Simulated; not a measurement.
**Charge state +1 of Be_Ga in GaN (P6_3mc)**

Aim: the structure, spin and electronic states of Be_Ga in GaN (P6_3mc) with charge +1. The model is a cell of 72 host atoms with 1 Ga taken out and 1 Be put in.

Program: an electronic-structure code. Level of theory: plane-wave PAW DFT, r2SCAN; relaxation and single points of a defect supercell at fixed charge in a uniform background. Results are calculated unless marked as measured.

## 1. The starting structure

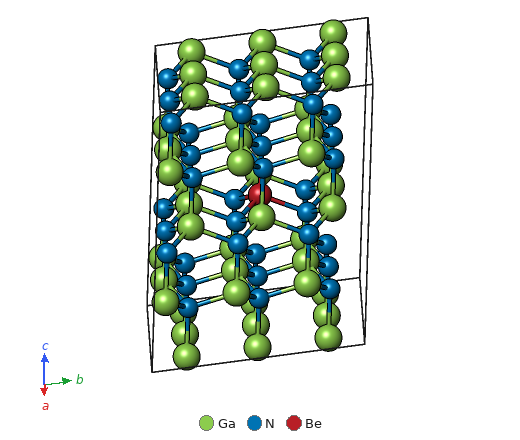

The cell as given, slightly off an axis (gallium green, nitrogen blue, beryllium red). Some periodic images of atoms are drawn too.

The cell holds 72 atoms: 35 Ga, 36 N and 1 Be. Cell: a = 9.550 Å, b = 9.550 Å, c = 10.368 Å, α = 90.0°, β = 90.0°, γ = 120.0°. It derives from GaN (space group P6_3mc). Nearest the centre at fractional (0.444, 0.556, 0.500): Be34 at 0.00 Å, N11 at 1.95 Å, N43 at 1.95 Å, N35 at 1.95 Å, N40 at 1.95 Å, Ga9 at 3.18 Å, Ga13 at 3.18 Å, Ga41 at 3.18 Å. The cell carries charge +1.

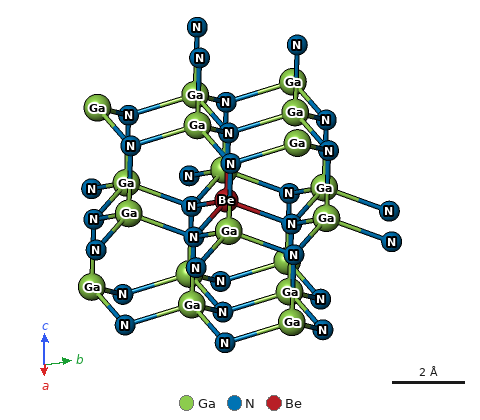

The atoms within 5 Å of the centre.

Coordinates:

```xyz
72
Lattice="9.5498 0.0000 0.0000 -4.7749 8.2704 0.0000 0.0000 0.0000 10.3677" Properties=species:S:1:pos:R:3 pbc="T T T"
Ga    1.5916    0.9189    2.5873
Ga    0.0000    1.8379    5.1792
N     1.5916    0.9189    4.5405
N     0.0000    1.8379    1.9486
Ga    1.5916    0.9189    7.7711
Ga    0.0000    1.8379   10.3630
N     1.5916    0.9189    9.7243
N     0.0000    1.8379    7.1324
Ga    0.0000    3.6757    2.5873
Ga   -1.5916    4.5947    5.1792
N     0.0000    3.6757    4.5405
N    -1.5916    4.5947    1.9486
Ga    0.0000    3.6757    7.7711
Ga   -1.5916    4.5947   10.3630
N     0.0000    3.6757    9.7243
N    -1.5916    4.5947    7.1324
Ga   -1.5916    6.4325    2.5873
Ga   -3.1833    7.3515    5.1792
N    -1.5916    6.4325    4.5405
N    -3.1833    7.3515    1.9486
Ga   -1.5916    6.4325    7.7711
Ga   -3.1833    7.3515   10.3630
N    -1.5916    6.4325    9.7243
N    -3.1833    7.3515    7.1324
Ga    4.7749    0.9189    2.5873
Ga    3.1833    1.8379    5.1792
N     4.7749    0.9189    4.5405
N     3.1833    1.8379    1.9486
Ga    4.7749    0.9189    7.7711
Ga    3.1833    1.8379   10.3630
N     4.7749    0.9189    9.7243
N     3.1833    1.8379    7.1324
Ga    3.1833    3.6757    2.5873
Be    1.5916    4.5947    5.1792
N     3.1833    3.6757    4.5405
N     1.5916    4.5947    1.9486
Ga    3.1833    3.6757    7.7711
Ga    1.5916    4.5947   10.3630
N     3.1833    3.6757    9.7243
N     1.5916    4.5947    7.1324
Ga    1.5916    6.4325    2.5873
Ga    0.0000    7.3515    5.1792
N     1.5916    6.4325    4.5405
N     0.0000    7.3515    1.9486
Ga    1.5916    6.4325    7.7711
Ga    0.0000    7.3515   10.3630
N     1.5916    6.4325    9.7243
N     0.0000    7.3515    7.1324
Ga    7.9582    0.9189    2.5873
Ga    6.3665    1.8379    5.1792
N     7.9582    0.9189    4.5405
N     6.3665    1.8379    1.9486
Ga    7.9582    0.9189    7.7711
Ga    6.3665    1.8379   10.3630
N     7.9582    0.9189    9.7243
N     6.3665    1.8379    7.1324
Ga    6.3665    3.6757    2.5873
Ga    4.7749    4.5947    5.1792
N     6.3665    3.6757    4.5405
N     4.7749    4.5947    1.9486
Ga    6.3665    3.6757    7.7711
Ga    4.7749    4.5947   10.3630
N     6.3665    3.6757    9.7243
N     4.7749    4.5947    7.1324
Ga    4.7749    6.4325    2.5873
Ga    3.1833    7.3515    5.1792
N     4.7749    6.4325    4.5405
N     3.1833    7.3515    1.9486
Ga    4.7749    6.4325    7.7711
Ga    3.1833    7.3515   10.3630
N     4.7749    6.4325    9.7243
N     3.1833    7.3515    7.1324
```

The host's dielectric constants go in as inputs: (5.83, 5.83, 6.02) for the electrons alone, (10.10, 10.10, 11.19) with the ions, computed on the host (DFPT, PBEsol, on the r2SCAN cell), and a cell off the functional's own equilibrium shifts the ionic part.

The cell's shortest repeat is 9.5 Å.

## 2. Relaxation, r2SCAN

Each atom starts 0.05 Å or so off its site in a random direction: a symmetric start keeps its symmetry, and would miss off-centre moves and Jahn–Teller distortions. Forces are taken at one point at (¼, ¼, ¼). The cell holds 1 electron fewer than the neutral one, with a uniform background that keeps it neutral on the whole.

Input file qp1.relax/input.yaml:

```yaml
crystal:
  lattice:
    - [9.54981763, 0.0, 0.0]
    - [-4.77490882, 8.27038467, 0.0]
    - [0.0, 0.0, 10.36766323]
  atoms:
    - { symbol: Ga, position: [0.22222222, 0.11111111, 0.24955312] }
    - { symbol: Ga, position: [0.11111111, 0.22222222, 0.49955312] }
    - { symbol: "N", position: [0.22222222, 0.11111111, 0.43794688] }
    - { symbol: "N", position: [0.11111111, 0.22222222, 0.18794688] }
    - { symbol: Ga, position: [0.22222222, 0.11111111, 0.74955312] }
    - { symbol: Ga, position: [0.11111111, 0.22222222, 0.99955312] }
    - { symbol: "N", position: [0.22222222, 0.11111111, 0.93794688] }
    - { symbol: "N", position: [0.11111111, 0.22222222, 0.68794688] }
    - { symbol: Ga, position: [0.22222222, 0.44444444, 0.24955312] }
    - { symbol: Ga, position: [0.11111111, 0.55555556, 0.49955312] }
    - { symbol: "N", position: [0.22222222, 0.44444444, 0.43794688] }
    - { symbol: "N", position: [0.11111111, 0.55555556, 0.18794688] }
    - { symbol: Ga, position: [0.22222222, 0.44444444, 0.74955312] }
    - { symbol: Ga, position: [0.11111111, 0.55555556, 0.99955312] }
    - { symbol: "N", position: [0.22222222, 0.44444444, 0.93794688] }
    - { symbol: "N", position: [0.11111111, 0.55555556, 0.68794688] }
    - { symbol: Ga, position: [0.22222222, 0.77777778, 0.24955312] }
    - { symbol: Ga, position: [0.11111111, 0.88888889, 0.49955312] }
    - { symbol: "N", position: [0.22222222, 0.77777778, 0.43794688] }
    - { symbol: "N", position: [0.11111111, 0.88888889, 0.18794688] }
    - { symbol: Ga, position: [0.22222222, 0.77777778, 0.74955312] }
    - { symbol: Ga, position: [0.11111111, 0.88888889, 0.99955312] }
    - { symbol: "N", position: [0.22222222, 0.77777778, 0.93794688] }
    - { symbol: "N", position: [0.11111111, 0.88888889, 0.68794688] }
    - { symbol: Ga, position: [0.55555556, 0.11111111, 0.24955312] }
    - { symbol: Ga, position: [0.44444444, 0.22222222, 0.49955312] }
    - { symbol: "N", position: [0.55555556, 0.11111111, 0.43794688] }
    - { symbol: "N", position: [0.44444444, 0.22222222, 0.18794688] }
    - { symbol: Ga, position: [0.55555556, 0.11111111, 0.74955312] }
    - { symbol: Ga, position: [0.44444444, 0.22222222, 0.99955312] }
    - { symbol: "N", position: [0.55555556, 0.11111111, 0.93794688] }
    - { symbol: "N", position: [0.44444444, 0.22222222, 0.68794688] }
    - { symbol: Ga, position: [0.55555556, 0.44444444, 0.24955312] }
    - { symbol: Be, position: [0.44444444, 0.55555556, 0.49955312] }
    - { symbol: "N", position: [0.55555556, 0.44444444, 0.43794688] }
    - { symbol: "N", position: [0.44444444, 0.55555556, 0.18794688] }
    - { symbol: Ga, position: [0.55555556, 0.44444444, 0.74955312] }
    - { symbol: Ga, position: [0.44444444, 0.55555556, 0.99955312] }
    - { symbol: "N", position: [0.55555556, 0.44444444, 0.93794688] }
    - { symbol: "N", position: [0.44444444, 0.55555556, 0.68794688] }
    - { symbol: Ga, position: [0.55555556, 0.77777778, 0.24955312] }
    - { symbol: Ga, position: [0.44444444, 0.88888889, 0.49955312] }
    - { symbol: "N", position: [0.55555556, 0.77777778, 0.43794688] }
    - { symbol: "N", position: [0.44444444, 0.88888889, 0.18794688] }
    - { symbol: Ga, position: [0.55555556, 0.77777778, 0.74955312] }
    - { symbol: Ga, position: [0.44444444, 0.88888889, 0.99955312] }
    - { symbol: "N", position: [0.55555556, 0.77777778, 0.93794688] }
    - { symbol: "N", position: [0.44444444, 0.88888889, 0.68794688] }
    - { symbol: Ga, position: [0.88888889, 0.11111111, 0.24955312] }
    - { symbol: Ga, position: [0.77777778, 0.22222222, 0.49955312] }
    - { symbol: "N", position: [0.88888889, 0.11111111, 0.43794688] }
    - { symbol: "N", position: [0.77777778, 0.22222222, 0.18794688] }
    - { symbol: Ga, position: [0.88888889, 0.11111111, 0.74955312] }
    - { symbol: Ga, position: [0.77777778, 0.22222222, 0.99955312] }
    - { symbol: "N", position: [0.88888889, 0.11111111, 0.93794688] }
    - { symbol: "N", position: [0.77777778, 0.22222222, 0.68794688] }
    - { symbol: Ga, position: [0.88888889, 0.44444444, 0.24955312] }
    - { symbol: Ga, position: [0.77777778, 0.55555556, 0.49955312] }
    - { symbol: "N", position: [0.88888889, 0.44444444, 0.43794688] }
    - { symbol: "N", position: [0.77777778, 0.55555556, 0.18794688] }
    - { symbol: Ga, position: [0.88888889, 0.44444444, 0.74955312] }
    - { symbol: Ga, position: [0.77777778, 0.55555556, 0.99955312] }
    - { symbol: "N", position: [0.88888889, 0.44444444, 0.93794688] }
    - { symbol: "N", position: [0.77777778, 0.55555556, 0.68794688] }
    - { symbol: Ga, position: [0.88888889, 0.77777778, 0.24955312] }
    - { symbol: Ga, position: [0.77777778, 0.88888889, 0.49955312] }
    - { symbol: "N", position: [0.88888889, 0.77777778, 0.43794688] }
    - { symbol: "N", position: [0.77777778, 0.88888889, 0.18794688] }
    - { symbol: Ga, position: [0.88888889, 0.77777778, 0.74955312] }
    - { symbol: Ga, position: [0.77777778, 0.88888889, 0.99955312] }
    - { symbol: "N", position: [0.88888889, 0.77777778, 0.93794688] }
    - { symbol: "N", position: [0.77777778, 0.88888889, 0.68794688] }
  host:
    repeats: [3, 3, 2]
    atoms:
      - { symbol: Ga, position: [0.66666667, 0.33333333, 0.49910624] }
      - { symbol: Ga, position: [0.33333333, 0.66666667, 0.99910624] }
      - { symbol: "N", position: [0.66666667, 0.33333333, 0.87589376] }
      - { symbol: "N", position: [0.33333333, 0.66666667, 0.37589376] }
total_charge: 1
basis:
  ecutwfc: 500
  xc_grid: 2
hamiltonian:
  xc: r2scan
  pseudopotentials: { kind: paw, paw: { folder: soft_1 } }
kpoints:
  mp_grid: { grid: [1, 1, 1], shift: [0.25, 0.25, 0.25] }
scf:
  occupations: { method: fixed }
  max_iter: 60
output:
  forces: true
  charged_corrections:
    epsilon: [5.83, 5.83, 6.02]
    static_epsilon: [10.1, 10.1, 11.19]
    defect_position: [0.444444, 0.555556, 0.499553]
relax:
  f_tol: 0.02
  max_steps: 80
  random_displacement: { amplitude: 0.05, seed: 156 }
checkpoint:
  write: "../qp1.relax.run"
  compress: false
  write_wavefunctions: true
  write_every: 100000
```

Started as:

```
dft run input.yaml --threads 4 --pin off --max-ram 15073MiB --backend cpu --events-out ev --progress --plain --runs-dir out
```

Numbers of over 12 decimals in the logs are rounded to 6 here.

Log:

```text
[... repeated set-up lines and file paths are left out, and long positions are rounded to six places ...]
Engine: dft, aarch64-unknown-linux-gnu
Pseudopotentials: kind: paw
Pseudopotential: Ga, paw, valence charge 13, recommended cutoff 500 eV (meta_gga), soft_1/Ga.paw
Pseudopotential: N, paw, valence charge 5, recommended cutoff 500 eV (meta_gga), soft_1/N.paw
Pseudopotential: Be, paw, valence charge 2, recommended cutoff 500 eV (meta_gga), soft_1/Be.paw
Functional definition: r2SCAN
  parameter k0 = 0.174
  parameter k1 = 0.065
  parameter a1 = 4.9479
  exchange = r2scan_x(k0 = k0, k1 = k1, a1 = a1)
  correlation = r2scan_c
Crystal: 72 atoms, lattice volume = 818.845 Å³
Basis set: ecut = 500 eV, 20899 PW (Γ), exchange–correlation on 144×144×160 points (8 copies of the dense FFT grid, shifted against one another)
Bands: 390, of which v1, the nominal top of the filled ones, is band 318 counted from 1 (317 counted from 0)
Symmetry: 1 space group operations
k-points: 1
Non-local potential: Ga, projectors of the file, l = 0: 2, l = 1: 2, l = 2: 3, l = 3: 1
Non-local potential: N, projectors of the file, l = 0: 2, l = 1: 2, l = 2: 1
Non-local potential: Be, projectors of the file, l = 0: 2, l = 1: 2, l = 2: 1
PAW form: soft (Blöchl's): semilocal exchange-correlation on the pseudo side does not see the compensation charge
PAW frozen core: Ga, regenerated for the run's functional (the file was generated under x = pbe(κ = 0.804, μ = 0.219515), c = pbe(β = 0.066725))
PAW frozen core: N, regenerated for the run's functional (the file was generated under x = pbe(κ = 0.804, μ = 0.219515), c = pbe(β = 0.066725))
PAW frozen core: Be, regenerated for the run's functional (the file was generated under x = pbe(κ = 0.804, μ = 0.219515), c = pbe(β = 0.066725))
PAW one-centre angular grid: Ga, 590 points (default); XC on 160 Gauss nodes
PAW one-centre angular grid: N, 302 points (default); XC on 160 Gauss nodes
PAW one-centre angular grid: Be, 302 points (default); XC on 224 Gauss nodes
Initial density: superposition of atomic densities (chi_scale 0.1, normalization cell, long waves kept (reshape's long-wave potential 0.14 eV rms))
Initial wavefunctions: pseudopotential atomic-orbital guess
Functional: x = r2scan, c = r2scan; τ floored in thin density (d = 2e-4 eV/Å³)
SCF iter   1: F=—  HF=-146678.358998 eV  |F-HF|=—  |Δ(HF+E_count)|=         —  Δρ=1.19e-1  dr2=8.87e1  dr2_τ=9.65e0  ethr=3.10e-3  ⟨swp⟩=4.0  Hψ=1022  notcnv=0  defer=67
preconditioner: auto → Resta (q_TF=auto, 2.616 Å⁻¹)  ε∞=4.3  [insulator: Δε(μ)=0.109 eV  Ē_g=17.941 eV  n_scr=236 (ndim 8)  ℏωp=32.7 eV  f_vac=0.000  ε∞_Penn≈4.3]
SCF iter   2: F=—  HF=-146659.548624 eV  |F-HF|=—  |Δ(HF+E_count)|=    1.88e1  Δρ=5.31e-2  dr2=1.38e1  dr2_τ=1.42e0  ethr=3.10e-3  ⟨swp⟩=2.0  Hψ=749  notcnv=0  defer=70
SCF iter   3: F=—  HF=-146660.882759 eV  |F-HF|=—  |Δ(HF+E_count)|=    1.33e0  Δρ=2.75e-2  dr2=7.93e0  dr2_τ=6.44e-1  ethr=2.17e-3  ⟨swp⟩=2.0  Hψ=613  notcnv=0  defer=70
SCF iter   4: F=—  HF=-146660.393947 eV  |F-HF|=—  |Δ(HF+E_count)|=   4.89e-1  Δρ=1.32e-2  dr2=2.10e0  dr2_τ=2.03e-1  ethr=1.25e-3  ⟨swp⟩=2.0  Hψ=504  notcnv=0  defer=70
SCF iter   5: F=—  HF=-146660.188028 eV  |F-HF|=—  |Δ(HF+E_count)|=   2.06e-1  Δρ=5.33e-3  dr2=3.29e-1  dr2_τ=6.27e-3  ethr=3.30e-4  ⟨swp⟩=2.0  Hψ=614  notcnv=0  defer=70
SCF iter   6: F=—  HF=-146660.211939 eV  |F-HF|=—  |Δ(HF+E_count)|=   2.39e-2  Δρ=4.19e-3  dr2=2.65e-1  dr2_τ=1.46e-2  ethr=5.18e-5  ⟨swp⟩=3.0  Hψ=613  notcnv=0  defer=70
SCF iter   7: F=—  HF=-146660.194484 eV  |F-HF|=—  |Δ(HF+E_count)|=   1.75e-2  Δρ=2.28e-3  dr2=6.58e-2  dr2_τ=2.22e-3  ethr=4.17e-5  ⟨swp⟩=3.0  Hψ=612  notcnv=0  defer=70
SCF iter   8: F=—  HF=-146660.188864 eV  |F-HF|=—  |Δ(HF+E_count)|=   5.62e-3  Δρ=4.78e-4  dr2=3.03e-3  dr2_τ=2.04e-4  ethr=1.03e-5  ⟨swp⟩=2.0  Hψ=375  notcnv=0  defer=70
[...]
relax step   6: F+E_penalty+E_count = -146662.23512399 eV  Δ(F+E_penalty+E_count) = -1.112e-2 eV  max|allowed force component| = 3.232e-2 eV/Å  Δτ_max = 0.0174 Å  (7 SCF iters, dr2 threshold 1.81e-6 eV, accepted)
relax step   7: F+E_penalty+E_count = -146662.23546370 eV  Δ(F+E_penalty+E_count) = -3.397e-4 eV  max|allowed force component| = 8.739e-3 eV/Å  Δτ_max = 0.0033 Å  (7 SCF iters, accepted)
NSCF: frozen V_eff on 1 k-points
[...]
SCF 8 converged in 2 iterations: F = -146662.235464 eV  dr2 = 1.15e-8
NSCF: frozen V_eff on 1 k-points
[...]
SCF converged after 2 iterations
Free energy (F): -146662.235464 eV
Harris-Foulkes:  -146662.235464 eV  (|F-HF|=3.20e-10)
Internal energy: -146662.235464 eV  (E = F + TS)
E sigma→0 (E₀):  -146662.235464 eV
Fermi energy:    8.890829 eV
--- Per-component energies (eV) ---
  E_band       = -646.159887
  E_kinetic    = 8530.728287
  E_local      = -50585.165145  (includes V_loc(G=0)·N_el)
  E_nonlocal   = -1820.458668
  E_hartree    = 31888.798911
  E_xc         = -4117.282428
  E_vxc        = -4984.203255  (∫ρ·V_xc dr)
  E_paw        = -75132.927913  (= ΣΔE_a)
  E_vpaw       = -15836.877548  (= ΣTr[D̂ρ^β])
  E_aug_tail   = 0.000756  (compensation charges beyond the density's cutoff)
  E_vtau       = 272.217241  (kinetic-family band-sum trace: ∫τ·v_τ [+ j·A + Jᵃ·Aᵃ] dr)
  E_ewald      = -55401.995616
  E_core_change = -23.933647  (= ΣΔE_core)
  E_smearing   = -0.000000  (= −TS)
  E_closure    = 0.000000  (closes the sum)
  E_deformation_potential = 17.892882  (in the stress; not in F)
  Σ components = -146662.235464   (vs F -146662.235464, Δ=0.00e0)
--- Forces (eV/Å), atoms counted from 1 ---
  atom   1  Ga     0.00300744    -0.00200911    -0.00338365
  atom   2  Ga    -0.00624648     0.00202579    -0.00083395
  [... 6 atoms left out ...]
  atom   9  Ga    -0.00099413    -0.00077422     0.00320347
  [... 1 atom left out ...]
  atom  11  N      0.00184202     0.00004229    -0.00436839
  [... 1 atom left out ...]
  atom  13  Ga    -0.00562624    -0.00038340    -0.00095261
  [... 19 atoms left out ...]
  atom  33  Ga     0.00172285    -0.00058749    -0.00321762
  atom  34  Be    -0.00045023     0.00109790    -0.00006495
  atom  35  N      0.00739008    -0.00441021    -0.00871985
  [... 4 atoms left out ...]
  atom  40  N     -0.00123047    -0.00005326     0.00548950
  atom  41  Ga     0.00114020     0.00159879     0.00563641
  [... 1 atom left out ...]
  atom  43  N     -0.00110047    -0.00365343    -0.00630431
  [... 1 atom left out ...]
  atom  45  Ga    -0.00354467     0.00640283     0.00122497
  [... 27 atoms left out ...]
  max |Σ_I F_I| component: 2.61e-3 eV/Å
--- Charged-cell corrections in eV (Makov–Payne, q = +1.000 e, ε = [10.100, 10.100, 11.190]) ---
  F (periodic)     = -146662.235464  (uncorrected; the corrections below are reported, never added to it)
  E_corr1          = +0.209877  (monopole, q²α_M/2ε̄L, of the cell on which ε is isotropic)
  F Makov-Payne    = -146662.025587  (F + E_corr1; no measured alignment; for a localised charge, not one spread in a band: unchecked)
  no potential alignment in this run, which stands beside a crystal: run the host's input off dft write-host-input, and read the two finished runs by dft place-levels (neither reads a slab, a wire or a sheet, whose cell leaves a vacuum)
--- Band table (eV) ---
  k-point 0: bands = ["-7.3006", "-7.1133", "-7.0608", "-7.0120", [... 382 left out ...] "18.3027", "18.3123", "18.4600", "18.7163"]
--- Relaxed structure (7 steps of the walk, 7 accepted, 0 SCFs on fresh bases) ---
  F+E_penalty+E_count = -146662.23546370 eV   max|allowed force component| = 8.739e-3 eV/Å
  atoms:
    - { symbol: Ga, position: [0.222760, 0.110610, 0.249461] }
    - { symbol: Ga, position: [0.114525, 0.227527, 0.499234] }
    [... 6 atoms left out ...]
    - { symbol: Ga, position: [0.226110, 0.445112, 0.254370] }
    [... 1 atom left out ...]
    - { symbol: N, position: [0.235535, 0.451406, 0.441475] }
    [... 1 atom left out ...]
    - { symbol: Ga, position: [0.226807, 0.445140, 0.745500] }
    [... 19 atoms left out ...]
    - { symbol: Ga, position: [0.554443, 0.444914, 0.253733] }
    - { symbol: Be, position: [0.440940, 0.558906, 0.503033] }
    - { symbol: N, position: [0.550341, 0.449353, 0.440483] }
    [... 4 atoms left out ...]
    - { symbol: N, position: [0.444343, 0.555291, 0.675421] }
    - { symbol: Ga, position: [0.554499, 0.773395, 0.254273] }
    [... 1 atom left out ...]
    - { symbol: N, position: [0.548267, 0.764119, 0.441384] }
    [... 1 atom left out ...]
    - { symbol: Ga, position: [0.554445, 0.772712, 0.745381] }
    [... 27 atoms left out ...]
```

Run time: 4.4 min. Hardware: 4 threads of Arm Neoverse V1, shared host; peak memory 2.7 GiB; 17 min of CPU time.

Step by step:

```
step  energy less that of the first step (eV)  largest force component (eV/Å)
   1                                   0.0000                          1.7649
   2                                  -1.5664                          0.9084
   3                                  -1.8796                          0.7750
   4                                  -2.0330                          0.1843
   5                                  -2.0346                          0.1701
   6                                  -2.0458                          0.0323
   7                                  -2.0461                          0.0087
```

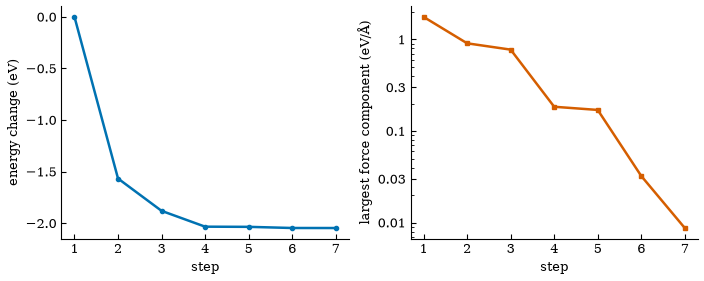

Energy and largest force along the relaxation.

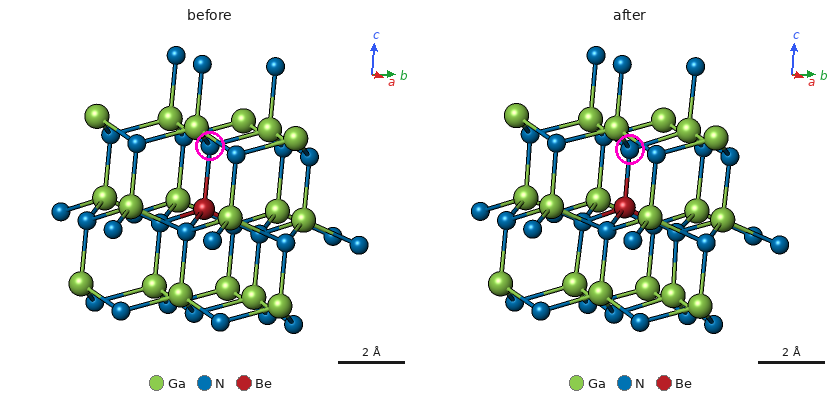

Before and after: the atoms that start within 5 Å of the centre. N40, which moves most, is ringed if it is among them.

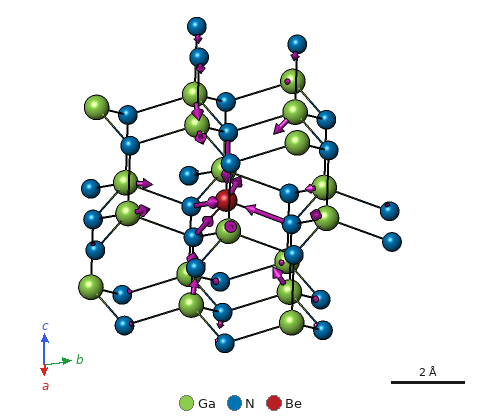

Displacements in the relaxation from the typed sites near the centre, exaggerated, the mean shift taken out; the longest in the cell stands for 0.13 Å.

The atoms that moved most (Å, from the sites as typed, ahead of the random displacement, the mean shift of all atoms taken out):

```
atom      dx      dy      dz  length
 N40  -0.001   0.000  -0.127   0.127
 N11   0.093   0.060   0.039   0.117
 N43  -0.005  -0.111   0.038   0.117
 N35  -0.074   0.043   0.029   0.091
Be34  -0.050   0.030   0.039   0.070
 Ga9   0.033   0.008   0.053   0.063
Ga41   0.010  -0.034   0.052   0.063
Ga45   0.013  -0.039  -0.040   0.058
```

The largest force component ends at 0.0087 eV/Å, within the tolerance of 0.02 eV/Å. The energy fell by 2.05 eV, counted from the randomly displaced start.

Neighbours of Be34 at the end:

```
atom  distance (Å)
 N40         1.788
 N43         1.814
 N11         1.815
 N35         1.923
Ga45         3.073
Ga13         3.076
Ga42         3.102
Ga10         3.104
Ga41         3.131
Ga37         3.131
 Ga9         3.132
Ga66         3.141
 Ga2         3.141
```

(Continued in part 2 of 2.)

[Logs are printed without paths, hosts, clocks, repeated set-up lines and the standing remarks that a program may print on its own settings, such as how far it seeks lower states.]

[Hosts, paths, dates, database ids (printed as entryN), source tags and the programs' standing remarks are cut or masked in the printed files.]

[A defect's name tells the site on which it was built; relaxed atoms can leave that site.]

[For some hosts the program warned that the k-mesh of the response run may be too coarse for force constants and the static dielectric constant; such warnings are not shown here.]
